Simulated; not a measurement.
# CaPd (Pm-3m): heat capacity C_V against temperature, fitted and tested on a withheld row

System: CaPd (Pm-3m), 1 Ca and 1 Pd in the cell. Cell as run: a = 3.468, b = 3.468, c = 3.468 Å, angles 90.0, 90.0, 90.0°, 2 atoms. From the study “Lattice dynamics of CaPd (Pm-3m)”.

Method: DFT PBEsol, scalar-relativistic, plane waves, PAW; PAW set soft_1. Settings shared by all rows: cutoff 420 eV, 12×12×12 k-mesh, 4×4×4 q-mesh, Methfessel-Paxton occupations, smearing width 0.2 eV, PAW set soft 1. The program's warnings: eigensolver not converged. A phonon run warned that its eigensolver left some bands unconverged in a pass. These are harmonic frequencies at zero temperature: anharmonic shifts, linewidths and thermal expansion are left out.

Harmonic thermodynamic functions per atom, from the density of states. Interpolated from a 4×4×4 q mesh.

Results; the value marked ? is withheld:

```
temperature (K)  heat capacity C_V (J/mol-atom/K)
              0                              0.00
             50                             11.41
            100                             18.90
            200                             23.07
            300                             24.07
            400                                 ?
            500                             24.62
            600                             24.72
            700                             24.78
            800                             24.82
            900                             24.84
           1000                             24.86
```

Choose a law, fit it, and give the withheld heat capacity C_V (temperature = 400 K).

**Law.** At high temperature the harmonic heat capacity approaches 3R as C_V = 3R (1 − Θ²/20T² + b/T⁴), a parabola in 1/T², with Θ the second-moment Debye temperature. Only rows above 0.85 × 3R are used. In symbols, C_V = c0 + c1 w + c2 w², w = 10⁴/T², with heat capacity C_V in J/mol-atom/K.

**Fit.** Least squares on 8 rows gives c0 = 24.9432, c1 = -8.148 and c2 = 2.6203.

```
temperature (K)         w  computed     fit  computed − fit
            200      0.25     23.07  23.070           0.000
            300   0.11111     24.07  24.070           0.000
            500      0.04     24.62  24.621          -0.001
            600  0.027778     24.72  24.719           0.001
            700  0.020408     24.78  24.778           0.002
            800  0.015625     24.82  24.817           0.003
            900  0.012346     24.84  24.843          -0.003
           1000      0.01     24.86  24.862          -0.002
```

The intercept, 24.94, stands against 3R = 24.94 J/(mol K). From the linear term, Θ = √(−20 × 10⁴ c1 / c0) = 256 K.

**Prediction.** At temperature = 400 K, w = 0.0625, so the law predicts 24.444 J/mol-atom/K. The computed value is 24.44 J/mol-atom/K, within one unit of its last digit of the prediction. The row lies between fitted rows, so this is an interpolation. The miss is of the size of the rounding of the printed values.

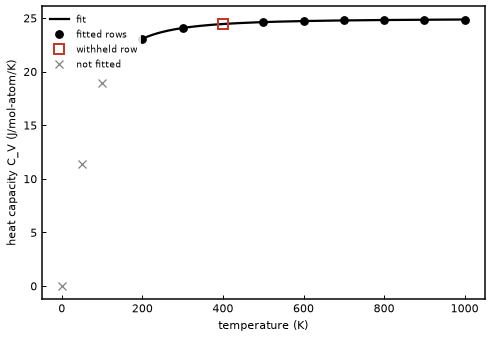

The rows, the fitted law and the withheld row.

Run time: 4.5 min on 4 threads of Arm Neoverse V2, shared host (DFPT phonons, PBEsol, CaPd, 2 atoms, k-mesh 12×12×12, cutoff 420 eV, q-mesh 4×4×4).

[Logs are printed without paths, hosts, clocks, repeated set-up lines and the standing remarks that a program may print on its own settings, such as how far it seeks lower states.]

[Hosts, paths, dates, database ids (printed as entryN), source tags and the programs' standing remarks are cut or masked in the printed files.]
